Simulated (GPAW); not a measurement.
Se

```cif
data_structure
_symmetry_space_group_name_H-M 'P 1'
_symmetry_Int_Tables_number 1
_cell_length_a 4.3662
_cell_length_b 4.3662
_cell_length_c 4.9536
_cell_angle_alpha 90.000
_cell_angle_beta 90.000
_cell_angle_gamma 120.000
_cell_volume 81.78
loop_
_atom_site_label
_atom_site_type_symbol
_atom_site_fract_x
_atom_site_fract_y
_atom_site_fract_z
_atom_site_occupancy
Se1 Se 0.77460 0.77460 0.00000 1
Se2 Se 0.00000 0.22540 0.66667 1
Se3 Se 0.22540 0.00000 0.33333 1
```

Space group P3₁21; not relaxed (largest force 0.7 eV/Å); spin-polarised.

All numbers below come from GPAW, Kohn-Sham DFT of a periodic cell, BLYP with D4, PAW data sets made by gpaw-setup for the functional.

What will maps of the valence pseudo-density and electron localisation function show?

Answer. Se–Se (2.37 Å): ρ is about 0.65 e/Å³ halfway; the ELF peaks at about 0.70 between the atoms.

Does the calculation give a band gap?

Answer. It is gapped, with a Kohn–Sham gap of 1.2 eV on the k-point mesh (the band edges may lie off the mesh, which would make the gap smaller).

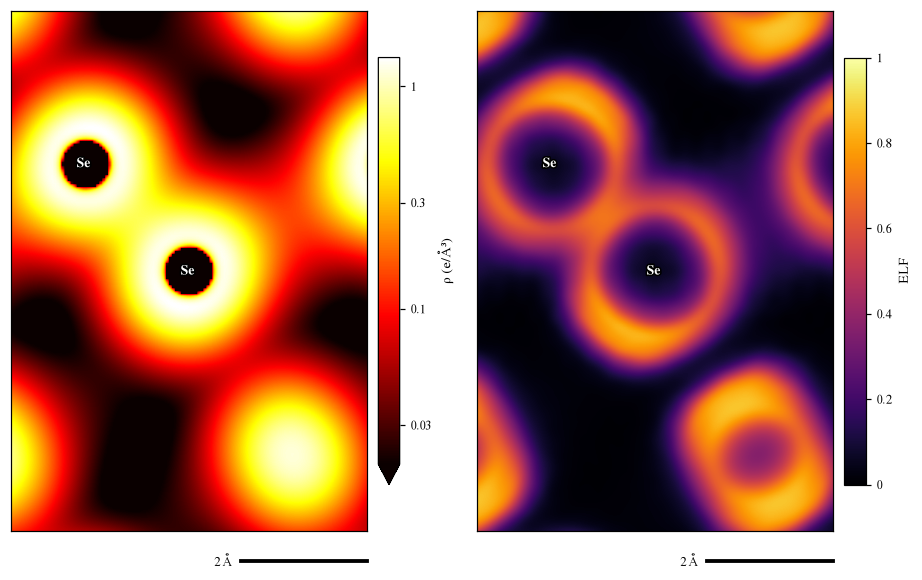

Computed valence pseudo-density and electron localisation function on the (110) plane of the conventional cell, in this order. Atoms just off the plane (Se, 0.7 Å away) can leave unmarked features too.

Run time: the BLYP+D4 single point behind this (3 atoms in its input) took 2.3 min (wall time) on one thread of Arm Neoverse V1. The host was shared with other jobs.
